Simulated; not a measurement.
## BH2I: molecular dynamics (part 1 of 2)

The run: molecular dynamics of BH2I, SMILES BI. Method and program: RKS revPBE-d3bjatm/def2-SVP.

The geometry comes from this level: PBE0-D4/def2-TZVP. Figures and captions count atoms from 1; the log counts them from 0 in places.

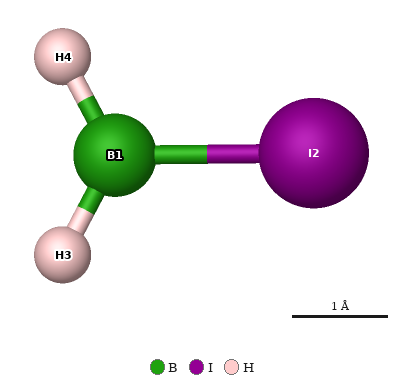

**Figure 1.** The starting structure (ball-and-stick view, seen on its broad side; atoms are numbered from 1 in the order of the input).

### Input
```yaml
crystal:
  periodic: [false, false, false]
  atoms:
    - {symbol: B, position_ang: [-0.199309, 0.033806, -0.122535]}
    - {symbol: I, position_ang: [1.603091, -0.379509, 0.870489]}
    - {symbol: H, position_ang: [-1.138278, -0.648932, 0.128817]}
    - {symbol: H, position_ang: [-0.210003, 0.934334, -0.897071]}
basis:
  gaussian: {orbitals: def2-SVP}
hamiltonian: {xc: {name: revPBE}, dispersion: d3bjatm}
md: {timestep: 0.5 fs, n_steps: 30, ensemble: nve, temperature: 1500, initial_velocities: maxwell_boltzmann, seed: 865}
```

Launched with:
```bash
dft run in.yaml --threads 4 --pin off --events-out ev --progress --plain --max-ram 10444MiB
```

### What the program printed
```
Functional definition: revPBE
  name "revPBE"
  cite "Zhang & Yang, Phys. Rev. Lett. 80, 890 (1998) doi:10.1103/PhysRevLett.80.890"
  cite "Perdew, Burke & Ernzerhof, Phys. Rev. Lett. 77, 3865 (1996) doi:10.1103/PhysRevLett.77.3865"
  parameter kappa = 1.245
  parameter beta = 0.06672455060314922
  exchange = pbe_x(kappa = kappa, mu = beta*pi^2/3)
  correlation = pbe_c(beta = beta)
586 factors; their error is unknown
mean field evaluation 1: about -8806.4380 eV, gradient 3.0e1 eV
mean field evaluation 2: about -8801.6388 eV, gradient 4.4e1 eV
mean field evaluation 4: about -8809.9808 eV, gradient 1.3e0 eV
mean field evaluation 8: about -8809.9784 eV, gradient 1.4e-2 eV
mean field -8809.97835833 eV, -323.7607330507 hartree, gradient 1.6e-5 eV, S^2 0.000000; 0 other end points of the search recorded, 0 dependent functions left out
the calculation of the forces begins
reference -8809.97839023 eV, -323.7607342231 hartree; 16, 16 occupied and 34, 34 virtual orbitals, 586 factors
md step     0: t =     0.00 fs  T =  1500.0 K  F+E_penalty+E_count = -8810.12063569 eV  E_kin = 0.387780 eV  conserved = -8809.73285570 eV  (23 SCF iters)
these checks for a lower state are left out or cut short: starts, cluster_reference, orbital_swaps, neighbouring_geometries, increment
586 factors; their error is unknown
mean field evaluation 16: about -8809.9563 eV, gradient 2.2e-3 eV
mean field -8809.94820295 eV, -323.7596248609 hartree, gradient 7.6e-6 eV, S^2 0.000000; 0 other end points of the search recorded, 0 dependent functions left out
the calculation of the forces begins
reference -8809.94823482 eV, -323.7596260322 hartree; 16, 16 occupied and 34, 34 virtual orbitals, 586 factors
md step     1: t =     0.50 fs  T =  1387.3 K  F+E_penalty+E_count = -8810.09114445 eV  E_kin = 0.358651 eV  conserved = -8809.73249379 eV  (25 SCF iters, 3 dispersion substeps)
[... from here on the SCF iterations and repeated set-up lines of each step are left out, up to the last step ...]
md step     2: t =     1.00 fs  T =  1232.7 K  F+E_penalty+E_count = -8810.05059401 eV  E_kin = 0.318673 eV  conserved = -8809.73192144 eV  (25 SCF iters, 3 dispersion substeps)
md step     3: t =     1.50 fs  T =  1070.6 K  F+E_penalty+E_count = -8810.00807433 eV  E_kin = 0.276769 eV  conserved = -8809.73130556 eV  (24 SCF iters, 3 dispersion substeps)
md step     4: t =     2.00 fs  T =   937.4 K  F+E_penalty+E_count = -8809.97320853 eV  E_kin = 0.242345 eV  conserved = -8809.73086324 eV  (24 SCF iters, 3 dispersion substeps)
md step     5: t =     2.50 fs  T =   859.1 K  F+E_penalty+E_count = -8809.95286278 eV  E_kin = 0.222101 eV  conserved = -8809.73076176 eV  (24 SCF iters, 3 dispersion substeps)
md step     6: t =     3.00 fs  T =   841.8 K  F+E_penalty+E_count = -8809.94863937 eV  E_kin = 0.217611 eV  conserved = -8809.73102820 eV  (24 SCF iters, 3 dispersion substeps)
md step     7: t =     3.50 fs  T =   870.0 K  F+E_penalty+E_count = -8809.95645884 eV  E_kin = 0.224923 eV  conserved = -8809.73153612 eV  (22 SCF iters, 3 dispersion substeps)
md step     8: t =     4.00 fs  T =   914.3 K  F+E_penalty+E_count = -8809.96843341 eV  E_kin = 0.236355 eV  conserved = -8809.73207816 eV  (22 SCF iters, 3 dispersion substeps)
md step     9: t =     4.50 fs  T =   942.0 K  F+E_penalty+E_count = -8809.97598622 eV  E_kin = 0.243517 eV  conserved = -8809.73246928 eV  (22 SCF iters, 3 dispersion substeps)
md step    10: t =     5.00 fs  T =   928.7 K  F+E_penalty+E_count = -8809.97270056 eV  E_kin = 0.240085 eV  conserved = -8809.73261590 eV  (22 SCF iters, 3 dispersion substeps)
md step    11: t =     5.50 fs  T =   863.9 K  F+E_penalty+E_count = -8809.95585863 eV  E_kin = 0.223338 eV  conserved = -8809.73252054 eV  (24 SCF iters, 3 dispersion substeps)
md step    12: t =     6.00 fs  T =   751.5 K  F+E_penalty+E_count = -8809.92651544 eV  E_kin = 0.194266 eV  conserved = -8809.73224921 eV  (24 SCF iters, 3 dispersion substeps)
md step    13: t =     6.50 fs  T =   606.1 K  F+E_penalty+E_count = -8809.88856520 eV  E_kin = 0.156677 eV  conserved = -8809.73188868 eV  (24 SCF iters, 3 dispersion substeps)
md step    14: t =     7.00 fs  T =   448.3 K  F+E_penalty+E_count = -8809.84742413 eV  E_kin = 0.115906 eV  conserved = -8809.73151788 eV  (24 SCF iters, 3 dispersion substeps)
md step    15: t =     7.50 fs  T =   300.1 K  F+E_penalty+E_count = -8809.80878780 eV  E_kin = 0.077594 eV  conserved = -8809.73119395 eV  (24 SCF iters, 3 dispersion substeps)
md step    16: t =     8.00 fs  T =   180.8 K  F+E_penalty+E_count = -8809.77769203 eV  E_kin = 0.046740 eV  conserved = -8809.73095210 eV  (24 SCF iters, 3 dispersion substeps)
md step    17: t =     8.50 fs  T =   104.9 K  F+E_penalty+E_count = -8809.75791824 eV  E_kin = 0.027108 eV  conserved = -8809.73081050 eV  (25 SCF iters, 3 dispersion substeps)
md step    18: t =     9.00 fs  T =    80.9 K  F+E_penalty+E_count = -8809.75168441 eV  E_kin = 0.020908 eV  conserved = -8809.73077665 eV  (25 SCF iters, 3 dispersion substeps)
md step    19: t =     9.50 fs  T =   110.9 K  F+E_penalty+E_count = -8809.75952126 eV  E_kin = 0.028669 eV  conserved = -8809.73085201 eV  (23 SCF iters, 3 dispersion substeps)
md step    20: t =    10.00 fs  T =   190.4 K  F+E_penalty+E_count = -8809.78024876 eV  E_kin = 0.049216 eV  conserved = -8809.73103315 eV  (25 SCF iters, 3 dispersion substeps)
md step    21: t =    10.50 fs  T =   308.4 K  F+E_penalty+E_count = -8809.81102953 eV  E_kin = 0.079720 eV  conserved = -8809.73130925 eV  (24 SCF iters, 3 dispersion substeps)
md step    22: t =    11.00 fs  T =   448.3 K  F+E_penalty+E_count = -8809.84754856 eV  E_kin = 0.115892 eV  conserved = -8809.73165645 eV  (24 SCF iters, 3 dispersion substeps)
md step    23: t =    11.50 fs  T =   589.4 K  F+E_penalty+E_count = -8809.88441530 eV  E_kin = 0.152383 eV  conserved = -8809.73203197 eV  (24 SCF iters, 3 dispersion substeps)
md step    24: t =    12.00 fs  T =   709.8 K  F+E_penalty+E_count = -8809.91587660 eV  E_kin = 0.183506 eV  conserved = -8809.73237070 eV  (24 SCF iters, 3 dispersion substeps)
md step    25: t =    12.50 fs  T =   790.2 K  F+E_penalty+E_count = -8809.93686675 eV  E_kin = 0.204277 eV  conserved = -8809.73259012 eV  (24 SCF iters, 3 dispersion substeps)
md step    26: t =    13.00 fs  T =   818.8 K  F+E_penalty+E_count = -8809.94429188 eV  E_kin = 0.211683 eV  conserved = -8809.73260883 eV  (24 SCF iters, 3 dispersion substeps)
md step    27: t =    13.50 fs  T =   796.3 K  F+E_penalty+E_count = -8809.93824570 eV  E_kin = 0.205866 eV  conserved = -8809.73237984 eV  (24 SCF iters, 3 dispersion substeps)
md step    28: t =    14.00 fs  T =   737.7 K  F+E_penalty+E_count = -8809.92264101 eV  E_kin = 0.190709 eV  conserved = -8809.73193167 eV  (25 SCF iters, 3 dispersion substeps)
md step    29: t =    14.50 fs  T =   670.3 K  F+E_penalty+E_count = -8809.90467246 eV  E_kin = 0.173283 eV  conserved = -8809.73138940 eV  (25 SCF iters, 3 dispersion substeps)
these checks for a lower state are left out or cut short: starts, cluster_reference, orbital_swaps, neighbouring_geometries, increment
586 factors; their error is unknown
mean field -8809.74759101 eV, -323.7522525082 hartree, gradient 7.1e-6 eV, S^2 0.000000; 0 other end points of the search recorded, 0 dependent functions left out
the calculation of the forces begins
reference -8809.74762249 eV, -323.7522536650 hartree; 16, 16 occupied and 34, 34 virtual orbitals, 586 factors
586 factors; their error is unknown
mean field -8809.74759101 eV, -323.7522525082 hartree, gradient 7.1e-6 eV, S^2 0.000000; 1 other end points of the search recorded, 0 dependent functions left out
the calculation of the forces begins
reference -8809.74762249 eV, -323.7522536650 hartree; 16, 16 occupied and 34, 34 virtual orbitals, 586 factors
md step    30: t =    15.00 fs  T =   626.2 K  F+E_penalty+E_count = -8809.89284112 eV  E_kin = 0.161894 eV  conserved = -8809.73094710 eV  (22 SCF iters, 3 dispersion substeps)
```

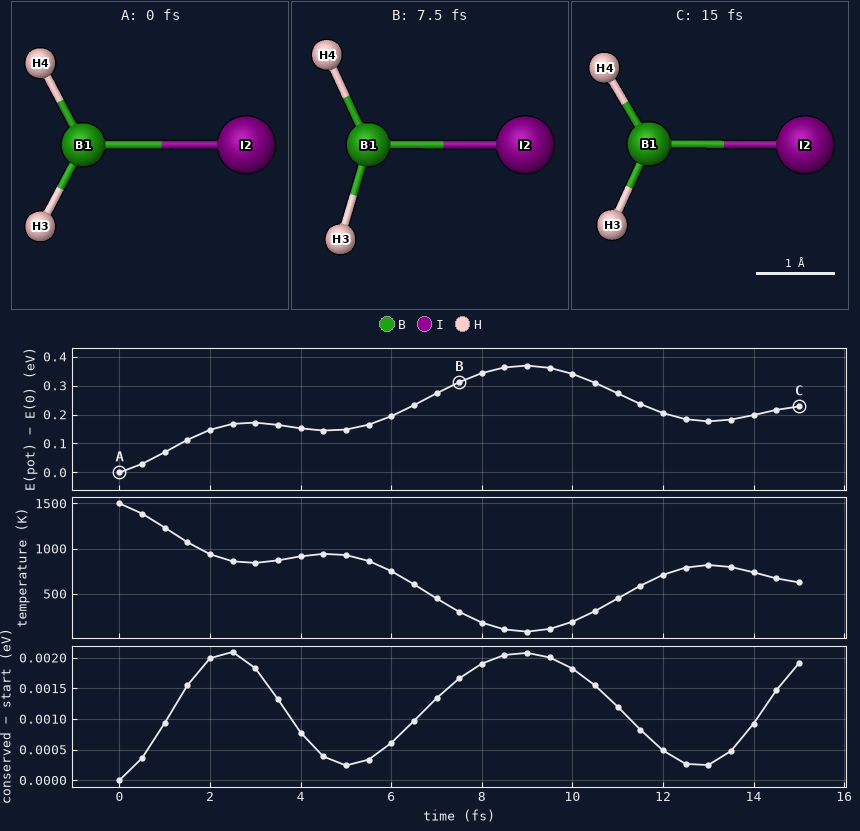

**Figure 2.** Frames of the molecular dynamics (ball-and-stick, seen on its broad side) above the curves, on which the letters mark them. The trajectory kept here has 31 frames over 15 fs. The temperature starts at 1500 K, ranges from 81 to 1500 K and averages 466 K over the second half. The potential energy ends 0.228 eV above its first value. The conserved quantity stays within 0.0021 eV. After an unweighted best fit of the last frame on the first, the root-mean-square displacement is 0.06 Å.

```
Total energy: -8809.89287260 eV, -323.7575915083 hartree
Atom 0 at    -0.124851     0.023114    -0.092537 Å, force    -0.452045    -0.209626     0.130455 eV/Å
Atom 1 at     1.595522    -0.378192     0.866738 Å, force     1.968033    -0.345287     0.951514 eV/Å
Atom 2 at    -1.000011    -0.655230     0.209652 Å, force    -1.440021    -0.934706     0.251872 eV/Å
Atom 3 at    -0.193836     0.889457    -0.827346 Å, force    -0.075966     1.489619    -1.333841 eV/Å
Dipole moment:     0.012299    -0.003349     0.003225 e Å
```

### Trajectory as extended XYZ (Å, eV, eV/Å), 31 frames, from step=0 to step=30
```
4
Properties=species:S:1:pos:R:3:forces:R:3 step=0 time_fs=0.0 energy=-8810.12064 temperature=1500.0
B    -0.1993    0.0338   -0.1225    0.1167  -0.0267   0.0644
I     1.6031   -0.3795    0.8705    0.3241  -0.0743   0.1785
H    -1.1383   -0.6489    0.1288   -0.4391  -0.3225   0.1202
H    -0.2100    0.9343   -0.8971   -0.0017   0.4235  -0.3631
4
Properties=species:S:1:pos:R:3:forces:R:3 step=1 time_fs=0.5 energy=-8810.09114 temperature=1387.3
B    -0.1954    0.0335   -0.1218    0.4206  -0.1395   0.2901
I     1.6024   -0.3794    0.8702    0.4351  -0.0894   0.2249
H    -1.1095   -0.6498    0.1434   -0.8070  -0.5372   0.1657
H    -0.1977    0.9243   -0.8804   -0.0486   0.7660  -0.6806
4
Properties=species:S:1:pos:R:3:forces:R:3 step=2 time_fs=1.0 energy=-8810.05059 temperature=1232.7
B    -0.1915    0.0333   -0.1210    0.6747  -0.2509   0.4917
I     1.6018   -0.3793    0.8699    0.5501  -0.1048   0.2726
H    -1.0827   -0.6519    0.1584   -1.1324  -0.7280   0.2084
H    -0.1855    0.9161   -0.8654   -0.0924   1.0837  -0.9727
4
Properties=species:S:1:pos:R:3:forces:R:3 step=3 time_fs=1.5 energy=-8810.00807 temperature=1070.6
B    -0.1874    0.0329   -0.1201    0.8485  -0.3496   0.6501
I     1.6012   -0.3792    0.8696    0.6694  -0.1206   0.3221
H    -1.0586   -0.6558    0.1740   -1.3842  -0.8692   0.2364
H    -0.1735    0.9105   -0.8527   -0.1337   1.3394  -1.2086
4
Properties=species:S:1:pos:R:3:forces:R:3 step=4 time_fs=2.0 energy=-8809.97321 temperature=937.4
B    -0.1831    0.0325   -0.1191    0.9192  -0.4227   0.7487
I     1.6005   -0.3791    0.8693    0.7931  -0.1370   0.3736
H    -1.0378   -0.6618    0.1900   -1.5381  -0.9376   0.2374
H    -0.1618    0.9081   -0.8429   -0.1742   1.4973  -1.3596
4
Properties=species:S:1:pos:R:3:forces:R:3 step=5 time_fs=2.5 energy=-8809.95286 temperature=859.1
B    -0.1786    0.0320   -0.1178    0.8777  -0.4590   0.7782
I     1.5999   -0.3790    0.8690    0.9208  -0.1540   0.4270
H    -1.0207   -0.6700    0.2067   -1.5825  -0.9191   0.2016
H    -0.1505    0.9093   -0.8364   -0.2159   1.5322  -1.4068
4
Properties=species:S:1:pos:R:3:forces:R:3 step=6 time_fs=3.0 energy=-8809.94864 temperature=841.8
B    -0.1739    0.0313   -0.1165    0.7306  -0.4525   0.7388
I     1.5993   -0.3789    0.8687    1.0514  -0.1716   0.4821
H    -1.0073   -0.6804    0.2238   -1.5215  -0.8122   0.1250
H    -0.1398    0.9141   -0.8332   -0.2605   1.4364  -1.3459
```

Cost: the run behind this (4 atoms in its input) took 9.5 s of wall time on 4 threads of Arm Neoverse V1. The host was shared with other jobs. The program was a development build.
